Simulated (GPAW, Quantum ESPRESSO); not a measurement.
**CdS (Hawleyite, F-43m): the S K absorption edge**

Aim: the S K edge of CdS (Hawleyite, F-43m) by two routes, a Lanczos recursion (XSpectra) and a sum over empty bands (GPAW), to see which features are robust.

Main program and level: Quantum ESPRESSO 7.5; core-hole supercells, plane-wave PAW PBE (first program; GPAW 26.7.0 follows as the second).

### 1. The structure

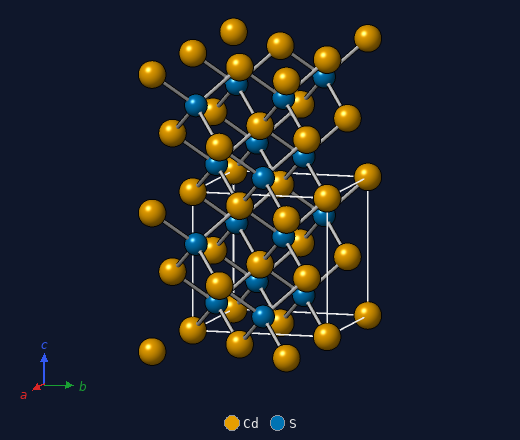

The starting structure, seen slightly off an axis (cadmium orange, sulfur blue). 2×1×2 cells are drawn. This picture shows the conventional cell, with its axes. Bonds to atoms that aren't drawn are left out. Some periodic images of atoms are drawn too.

### 2. Ground state of the crystal (Quantum ESPRESSO)

The ground state comes first: it tells whether the system has a gap, which decides how the excited electron is treated.

Input file scf.in:

```
&control
   calculation='scf', prefix='x', pseudo_dir='../pp', outdir='tmp', tprnfor=.true.
/
&system
   ibrav=0, nat=2, ntyp=2, nbnd=13
   ecutwfc=44, ecutrho=560
   occupations='smearing', smearing='mv', degauss=0.015
/
&electrons
   conv_thr=2.0e-08, electron_maxstep=120
   mixing_beta=0.5
/
ATOMIC_SPECIES
Cd 1.0 Cd.pbe-n-kjpaw.UPF
S3 1.0 S.pbe-nl-kjpaw.UPF
CELL_PARAMETERS angstrom
  0.00000000 2.91650000 2.91650000
  2.91650000 0.00000000 2.91650000
  2.91650000 2.91650000 0.00000000
ATOMIC_POSITIONS crystal
Cd   0.00000000 0.00000000 0.00000000
S3   0.75000000 0.75000000 0.75000000
K_POINTS automatic
8 8 8 0 0 0
```

Input file Cd.pbe-n-kjpaw.ld1.in:

```
&input
   title='Cd', zed=48., rel=1, iswitch=3, dft='PBE',
   config='[Kr] 5s2 5p0.5 4d9.5'
/
&inputp
   file_pseudopw='Cd.pbe-n-kjpaw.UPF', author='',
   lpaw=.true.,
   pseudotype=3,
   lloc=-1,
   rcloc=2.4,
   which_augfun='PSQ',
   rmatch_augfun_nc=.true.,
   nlcc=.true.,
   new_core_ps=.true.,
   rcore=1.8,
   tm=.true.,
   lgipaw_reconstruction=.true., use_paw_as_gipaw=.true.
/
6
5S  1  0  2.00  0.00  1.60  2.30  0.0
5S  1  0  0.00  6.00  1.60  2.30  0.0
5P  2  1  0.50  0.00  1.60  2.30  0.0
5P  2  1  0.00  8.00  1.60  2.30  0.0
4D  3  2  9.50  0.00  0.75  1.80  0.0
4D  3  2  0.00  4.30  0.75  1.80  0.0
```

Input file S.pbe-nl-kjpaw.ld1.in:

```
&input
   title='S', zed=16., rel=1, iswitch=3, dft='PBE',
   config='[Ne] 3s2 3p4 3d-1'
/
&inputp
   file_pseudopw='S.pbe-nl-kjpaw.UPF', author='',
   lpaw=.true.,
   pseudotype=3,
   lloc=2,
   which_augfun='PSQ',
   rmatch_augfun_nc=.true.,
   nlcc=.true.,
   new_core_ps=.true.,
   rcore=1.5,
   tm=.true.,
   lgipaw_reconstruction=.true., use_paw_as_gipaw=.true.
/
5
3S  1  0  2.00  0.00  1.50  1.70  0.0
3S  1  0  0.00  6.00  1.50  1.70  0.0
3P  2  1  4.00  0.00  1.50  1.70  0.0
3P  2  1  0.00  3.00  1.50  1.70  0.0
3D  3  2  0.00  1.50  1.60  1.60  0.0
```

Run with:

```sh
$ OMP_NUM_THREADS=1 mpirun --oversubscribe --bind-to none -np 4 pw.x -nk 4 -in scf.in > scf.out
```

Output:

```text
     [... banner and references ...]
using ibrav=0 with symmetry is DISCOURAGED, use correct ibrav instead

     G-vector sticks info
     --------------------

     Using Slab Decomposition

     bravais-lattice index     =            0
     lattice parameter (alat)  =       7.7943  a.u.
     unit-cell volume          =     334.8209 (a.u.)^3
     number of atoms/cell      =            2
     number of atomic types    =            2
     number of electrons       =        18.00
     number of Kohn-Sham states=           13
     kinetic-energy cutoff     =      44.0000  Ry
     charge density cutoff     =     560.0000  Ry
     scf convergence threshold =      2.0E-08
     mixing beta               =       0.5000
     number of iterations used =            8  plain     mixing
     Exchange-correlation= SLA  PW   PBX  PBC
                           (   1   4   3   4   0   0   0)

     celldm(1)=   7.794277  celldm(2)=   0.000000  celldm(3)=   0.000000
     celldm(4)=   0.000000  celldm(5)=   0.000000  celldm(6)=   0.000000

     crystal axes: (cart. coord. in units of alat)
               a(1) = (   0.000000   0.707107   0.707107 )
               a(2) = (   0.707107   0.000000   0.707107 )
               a(3) = (   0.707107   0.707107   0.000000 )

     reciprocal axes: (cart. coord. in units 2 pi/alat)
               b(1) = ( -0.707107  0.707107  0.707107 )
               b(2) = (  0.707107 -0.707107  0.707107 )
               b(3) = (  0.707107  0.707107 -0.707107 )

     PseudoPot. #1 for Cd:     Pseudo is Projector augmented-wave + core cor, Zval = 12.0

     ../pp/S.pbe-nl-kjpaw.UPF
     Pseudo is Projector augmented-wave + core cor, Zval =  6.0
     Shape of augmentation charge: PSQ
     Using radial grid of 1151 points,  4 beta functions with:
                l(1) =   0
                l(2) =   0
                l(3) =   1
                l(4) =   1
     Q(r) pseudized with 0 coefficients

     atomic species   valence    mass     pseudopotential
     Cd               12.00     1.00000     Cd( 1.00)
     S3                6.00     1.00000     S ( 1.00)

     24 Sym. Ops. (no inversion) found

   Cartesian axes

     site n.     atom                  positions (alat units)
         1        Cd     tau(   1) = (   0.0000000   0.0000000   0.0000000  )
         2        S3     tau(   2) = (   1.0606602   1.0606602   1.0606602  )

     number of k points=    29  Marzari-Vanderbilt smearing, width (Ry)=  0.0150
                       cart. coord. in units 2pi/alat
        k(    1) = (   0.0000000   0.0000000   0.0000000), wk =   0.0039062
        k(    2) = (   0.0883883   0.0883883  -0.0883883), wk =   0.0312500
        k(    3) = (   0.1767767   0.1767767  -0.1767767), wk =   0.0312500
        k(    4) = (   0.2651650   0.2651650  -0.2651650), wk =   0.0312500
        k(    5) = (  -0.3535534  -0.3535534   0.3535534), wk =   0.0156250
[...]
k(   27) = (   0.0000000  -0.3535534   0.5303301), wk =   0.0937500
        k(   28) = (  -0.7071068   0.1767767  -0.0000000), wk =   0.0468750
        k(   29) = (  -0.7071068   0.3535534   0.0000000), wk =   0.0234375

     Dense  grid:    75089 G-vectors     FFT dimensions: (  60,  60,  60)

     Smooth grid:    13323 G-vectors     FFT dimensions: (  36,  36,  36)

     Initial potential from superposition of free atoms

     starting charge      17.9951, renormalised to      18.0000
     Starting wfcs are   13 randomized atomic wfcs
     Checking if some PAW data can be deallocated...

     per-process dynamical memory:    51.2 Mb

     Self-consistent Calculation

     iteration #  1     ecut=    44.00 Ry     beta= 0.50
     Davidson diagonalization with overlap
     ethr =  1.00E-02,  avg # of iterations =  5.4

     Threshold (ethr) on eigenvalues was too large:
     Diagonalizing with lowered threshold

     Davidson diagonalization with overlap
[...]
WARNING: integrated charge=    18.00000234, expected=    18.00000000

     total energy              =    -448.19697946 Ry
     estimated scf accuracy    <       0.00000010 Ry

     iteration #  9     ecut=    44.00 Ry     beta= 0.50
     Davidson diagonalization with overlap
     ethr =  5.64E-10,  avg # of iterations =  2.2

     End of self-consistent calculation

          k = 0.0000 0.0000 0.0000 (  1639 PWs)   bands (ev):

    -6.7757  -2.1046  -2.1046  -2.1046  -1.6214  -1.6214   5.6029   5.6029
     5.6029   6.7416  12.1361  12.1361  12.1361

          k = 0.0884 0.0884-0.0884 (  1660 PWs)   bands (ev):

    -6.7136  -2.0821  -2.0821  -2.0513  -1.6227  -1.6227   4.5762   5.4803
     5.4803   7.5814  11.8816  12.3342  12.3342

          k = 0.1768 0.1768-0.1768 (  1642 PWs)   bands (ev):

    -6.5628  -2.0329  -2.0329  -1.8588  -1.6169  -1.6169   3.1044   5.2043
     5.2043   8.3790  11.8959  12.6393  12.6393

          k = 0.2652 0.2652-0.2652 (  1640 PWs)   bands (ev):

    -6.4118  -1.9950  -1.9950  -1.5966  -1.5966  -1.5025   1.7990   4.9490
     4.9490   8.6049  12.6094  12.6582  12.6582

          k =-0.3536-0.3536 0.3536 (  1676 PWs)   bands (ev):

    -6.3497  -1.9839  -1.9839  -1.5834  -1.5834  -1.2427   1.1896   4.8477
     4.8477   8.6126  12.6018  12.6018  13.0767

          k = 0.1768 0.0000 0.0000 (  1647 PWs)   bands (ev):

[...]
k = 0.2652 0.0884-0.0884 (  1647 PWs)   bands (ev):

[...]
k = 0.3536 0.1768-0.1768 (  1660 PWs)   bands (ev):

[...]
k =-0.2652-0.4419 0.4419 (  1650 PWs)   bands (ev):

[...]
k =-0.1768-0.3536 0.3536 (  1643 PWs)   bands (ev):

[...]
k =-0.0884-0.2652 0.2652 (  1644 PWs)   bands (ev):

[...]
k = 0.0000-0.1768 0.1768 (  1650 PWs)   bands (ev):

[...]
k = 0.3536 0.0000 0.0000 (  1636 PWs)   bands (ev):

[...]
k = 0.4419 0.0884-0.0884 (  1654 PWs)   bands (ev):

[...]
k =-0.1768-0.5303 0.5303 (  1651 PWs)   bands (ev):

[...]
k = 0.0000-0.3536 0.3536 (  1634 PWs)   bands (ev):

[...]
k = 0.5303-0.0000 0.0000 (  1652 PWs)   bands (ev):

[...]
k = 0.0000-0.5303 0.5303 (  1666 PWs)   bands (ev):

[...]
k =-0.7071 0.0000 0.0000 (  1660 PWs)   bands (ev):

[...]
k = 0.3536 0.1768 0.0000 (  1654 PWs)   bands (ev):

[...]
k =-0.1768-0.3536 0.5303 (  1644 PWs)   bands (ev):

[...]
k =-0.1768-0.5303 0.7071 (  1654 PWs)   bands (ev):

[...]
k =-0.0884-0.4419 0.6187 (  1651 PWs)   bands (ev):

[...]
k = 0.0000-0.3536 0.5303 (  1651 PWs)   bands (ev):

    -6.2582  -1.9103  -1.8693  -1.6642  -1.6069  -1.0985   1.7405   3.1607
     4.1489  10.5153  11.3060  12.5063  14.4721

          k =-0.7071 0.1768-0.0000 (  1648 PWs)   bands (ev):

    -6.2189  -1.8805  -1.8063  -1.7217  -1.5601  -1.0812   1.6698   3.5132
     3.5582   9.8629  10.4295  14.2934  14.5612

          k =-0.7071 0.3536 0.0000 (  1648 PWs)   bands (ev):

    -6.2198  -1.8722  -1.8492  -1.6600  -1.6148  -0.9921   1.6970   3.3261
     3.4061  11.0308  11.0388  12.8377  13.6596

     the Fermi energy is     6.3310 ev

     WARNING: integrated charge=    18.00000234, expected=    18.00000000

!    total energy              =    -448.19697948 Ry
     total all-electron energy =    -11987.847537 Ry
     estimated scf accuracy    <          2.3E-09 Ry
     smearing contrib. (-TS)   =       0.00000003 Ry
     internal energy E=F+TS    =    -448.19697950 Ry

     The total energy is F=E-TS. E is the sum of the following terms:
     one-electron contribution =     -35.87888447 Ry
     hartree contribution      =      32.84611706 Ry
     xc contribution           =     -28.02739716 Ry
     ewald contribution        =     -85.34640031 Ry
     one-center paw contrib.   =    -331.79041463 Ry

     convergence has been achieved in   9 iterations

     Forces acting on atoms (cartesian axes, Ry/au):

     atom    1 type  1   force =    -0.00000000    0.00000000    0.00000000
     atom    2 type  2   force =     0.00000000   -0.00000000   -0.00000000

     Total force =     0.000000     Total SCF correction =     0.000000

     XML data file, charge density, pseudopotentials, collected wavefunctions

=------------------------------------------------------------------------------=
   JOB DONE.
=------------------------------------------------------------------------------=
```

Elapsed: 7 s, on 4 MPI ranks of Arm Neoverse V2, shared host; peak memory 0.14 GiB; 27 s of CPU time.

Absorbing atoms carry a label of their own (element plus a letter or digit), as the spectrum program needs them as separate species.

The mesh shows a gap of 1.14 eV, so the hole is first treated in a charged cell, without the excited electron.

### 3. Spectrum without a core hole, S atom 2 (Quantum ESPRESSO)

Without a hole the spectrum is the empty density of states of the right symmetry on the absorber, weighted by matrix elements. It needs only the small cell and serves as the baseline.

The absorber has 4 Cd at 2.53 Å (tetrahedral, site symmetry -43m).

Input file xspectra.in:

```
&input_xspectra
   calculation='xanes_dipole', edge='K'
   prefix='x', outdir='tmp', xiabs=2, xe0=6.1723
   xonly_plot=.false., x_save_file='xanes.sav'
   xniter=3000, xcheck_conv=20, xerror=0.005
   xcoordcrys=.false., xepsilon(1)=1, xepsilon(2)=0, xepsilon(3)=0
/
&plot
   xnepoint=413, xemin=-10, xemax=45, terminator=.true., cut_occ_states=.true.
   xgamma=0.4
/
&pseudos
   filecore='../S.wfc'
/
&cut_occ
   cut_desmooth=0.1, cut_stepl=0.05, cut_stepu=0.05, cut_ierror=1e-5
/
7 7 7 0 0 0
```

Run with:

```sh
$ OMP_NUM_THREADS=1 mpirun --oversubscribe --bind-to none -np 4 xspectra.x -nk 4 -in xspectra.in > xspectra.out
```

Output:

```text
     [... banner and references ...]
Reading input_file

     calculation: xanes_dipole

     xepsilon  [cartesian coordinates]:   1.000000   0.000000   0.000000

     xonly_plot: FALSE
        => complete calculation: Lanczos + spectrum plot

     filecore (core-wavefunction file): ../S.wfc

     main plot parameters:
        cut_occ_states: TRUE
        gamma_mode:  constant
        -> using xgamma [eV]:  0.40
        xemin [eV]: -10.00
        xemax [eV]:  45.00
        xnepoint:  413
        xe0 [eV]:   6.172300 (energy zero read in input file)

[...]
Results of STEP 1 successfully written in x_save_file
     x_save_file name:
     ->  xanes.sav
     x_save_file version:  2

     ... End STEP 1 ...

     ... Begin STEP 2 ...

     The spectrum is calculated using the following parameters:
        xe0 [eV]:    6.1723
        the occupied states are elimintate from the spectrum
        xemin [eV]: -10.00
        xemax [eV]:  45.00
        xnepoint:  413
        constant broadening parameter [eV]:    0.400
        Core level energy [eV]:  -2472.
         (from electron binding energy of neutral atoms in X-ray data booklet)

     Cross-section successfully written in xanes.dat

     ... End STEP 2 ...

                                END JOB XSpectra
```

The job ended after 21 s (4 MPI ranks; peak memory 0.13 GiB).

The S K spectrum, S atom 2, no core hole (energy from the lowest empty level; intensity scaled to a mean of 1 over the first 20 eV; the points at xe0, where the cut of filled states can leave a spike, are interpolated):

| E (eV) | intensity |
| --- | --- |
| -2.0 | 0.04 |
| -0.5 | 0.07 |
| 1.0 | 0.25 |
| 2.5 | 1.05 |
| 4.0 | 1.42 |
| 5.5 | 1.35 |
| 7.0 | 1.41 |
| 8.5 | 1.06 |
| 10.0 | 0.53 |
| 11.5 | 0.50 |
| 13.0 | 1.04 |
| 14.5 | 1.19 |
| 16.0 | 1.57 |
| 17.5 | 0.72 |
| 19.0 | 0.73 |
| 20.5 | 0.70 |
| 22.0 | 0.69 |
| 23.5 | 0.81 |
| 25.0 | 1.39 |
| 26.5 | 1.25 |
| 28.0 | 0.96 |
| 29.5 | 0.89 |
| 31.0 | 1.13 |

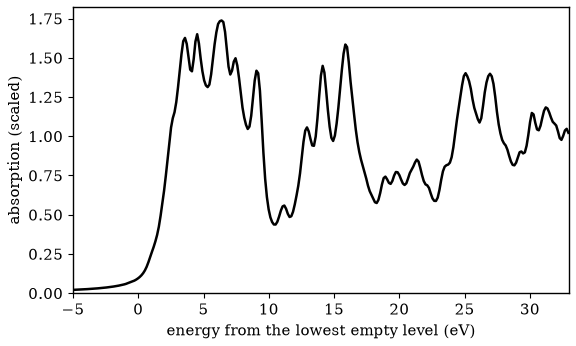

The S K edge, S atom 2, no core hole: main maxima at 3.6, 4.5 and 6.4 eV.

Main maxima below 24 eV (height): 3.6 eV (1.63), 4.5 eV (1.65), 6.4 eV (1.74), 7.5 eV (1.50), 14.1 eV (1.45) and 15.9 eV (1.58). A K edge sees empty p states on the absorber.

### 4. Another broadening

The final state's lifetime shortens with energy, so measured features broaden above the edge; the saved Lanczos coefficients are redrawn with a width that grows.

Input file xspectra_plot.in:

```
&input_xspectra
   calculation='xanes_dipole', edge='K'
   prefix='x', outdir='tmp', xiabs=2, xe0=6.1723
   xonly_plot=.true., x_save_file='xanes.sav'
   xniter=3000, xcheck_conv=20, xerror=0.005
   xcoordcrys=.false., xepsilon(1)=1, xepsilon(2)=0, xepsilon(3)=0
/
&plot
   xnepoint=413, xemin=-10, xemax=45, terminator=.true., cut_occ_states=.true.
   gamma_mode='variable', gamma_energy(1)=4, gamma_energy(2)=25, gamma_value(1)=0.3, gamma_value(2)=2.5
/
&pseudos
   filecore='../S.wfc'
/
&cut_occ
   cut_desmooth=0.1, cut_stepl=0.05, cut_stepu=0.05, cut_ierror=1e-5
/
7 7 7 0 0 0
```

Run with:

```sh
$ OMP_NUM_THREADS=1 xspectra.x -in xspectra_plot.in > xspectra_plot.out
```

Output:

```text
     [... banner and references ...]
Reading input_file
     -------------------------------------------------------------------------

     calculation: xanes_dipole

     xonly_plot: TRUE
        => only the spectrum plot

     main plot parameters:
        cut_occ_states: TRUE
        gamma_mode:  variable
        -> first, constant up to point ( 4.00, 0.30) [eV]
        -> then, linear up to point (25.00, 2.50) [eV]
        -> finally, constant up to xemax
        xemin [eV]: -10.00
        xemax [eV]:  45.00
        xnepoint:  413
[...]
xemin [eV]: -10.00
        xemax [eV]:  45.00
        xnepoint:  413
        energy-dependent broadening parameter:
         -> first, constant up to point ( 4.00, 0.30) [eV]
         -> then, linear up to point (25.00, 2.50) [eV]
         -> finally, constant up to xemax
        Core level energy [eV]:  -2472.
         (from electron binding energy of neutral atoms in X-ray data booklet)

     Cross-section successfully written in xanes.dat

     -------------------------------------------------------------------------
                                END JOB XSpectra
     -------------------------------------------------------------------------
[key lines of the parts left out:]
Fermi level [eV]:   5.6029
```

Elapsed: 3.3 s, on 1 MPI rank; peak memory 0.05 GiB.

With a Lorentzian half width 0.3 eV up to 4 eV, rising linearly to 2.5 eV at 25 eV (counted from xe0, 0.6 eV below the zero used here), the maxima are 3.4 eV (1.76), 4.5 eV (1.65), 6.3 eV (1.62) and 15.3 eV (1.07).

### 5. Supercell without a hole, the energy reference (Quantum ESPRESSO)

The photon energy needs a difference of total energies, so the cell and mesh of the coming hole run are first run without a hole.

Input file scf.in:

```
&control
   calculation='scf', prefix='x', pseudo_dir='../pp', outdir='tmp', tprnfor=.true.
/
&system
   ibrav=0, nat=8, ntyp=2, nbnd=40
   ecutwfc=44, ecutrho=560
   occupations='fixed'
/
&electrons
   conv_thr=8.0e-08, electron_maxstep=120
   mixing_beta=0.5
/
ATOMIC_SPECIES
Cd 1.0 Cd.pbe-n-kjpaw.UPF
S 1.0 S.pbe-nl-kjpaw.UPF
CELL_PARAMETERS angstrom
  0.00000000 -5.83300000 0.00000000
  -5.83300000 0.00000000 0.00000000
  0.00000000 0.00000000 -5.83300000
ATOMIC_POSITIONS crystal
Cd   0.00000000 0.00000000 0.00000000
Cd   0.50000000 0.00000000 0.50000000
Cd   0.00000000 0.50000000 0.50000000
Cd   0.50000000 0.50000000 0.00000000
S    0.25000000 0.25000000 0.25000000
S    0.75000000 0.25000000 0.75000000
S    0.25000000 0.75000000 0.75000000
S    0.75000000 0.75000000 0.25000000
K_POINTS automatic
3 3 3 0 0 0
```

Run with:

```sh
$ OMP_NUM_THREADS=1 mpirun --oversubscribe --bind-to none -np 4 pw.x -nk 4 -in scf.in > scf.out
```

Output:

```text
     [... banner and references ...]
[banner, memory and clock lines left out]
Found identity + ( -0.5000  0.0000 -0.5000) symmetry
     This is a supercell, fractional translations are disabled
     using ibrav=0 with symmetry is DISCOURAGED, use correct ibrav instead

     G-vector sticks info

     bravais-lattice index     =            0
     lattice parameter (alat)  =      11.0228  a.u.
     unit-cell volume          =    1339.2835 (a.u.)^3
     number of atoms/cell      =            8
[...]
atom    2 type  1   force =    -0.00000000   -0.00000000   -0.00000000
     atom    3 type  1   force =    -0.00000000   -0.00000000   -0.00000000
[...]
atom    7 type  2   force =     0.00000054   -0.00000054    0.00000054
     atom    8 type  2   force =     0.00000054    0.00000054   -0.00000054

     Total force =     0.000002     Total SCF correction =     0.000011
     SCF correction compared to forces is large: reduce conv_thr to get better values

     XML data file, charge density, pseudopotentials, collected wavefunctions
[key lines of the parts left out:]
!    total energy              =   -1792.78691801 Ry
convergence has been achieved in  13 iterations
```

Wall time 24 s (4 MPI ranks); peak memory 0.39 GiB; 96 s of CPU time.

Reference energy: -652411.886 eV with the cores included.

(Part 1 of 4 ends here.)

[Banner, clock and machine lines of the logs are left out without a mark of their own.]

[Logs are printed without paths, hosts, clocks, repeated set-up lines and the standing remarks that a program may print on its own settings, such as how far it seeks lower states.]

[Hosts, paths, dates, database ids (printed as entryN), source tags and the programs' standing remarks are cut or masked in the printed files.]

[Lists of maxima count a maximum above −3 eV only where it reaches 4 % of the highest in the window and stands out from its surroundings by 2 % of it (1.5 % where it reaches 55 %); shoulders and weaker maxima are passed over, and of the rest the first, up to two pre-edge ones and the few strongest are named.]
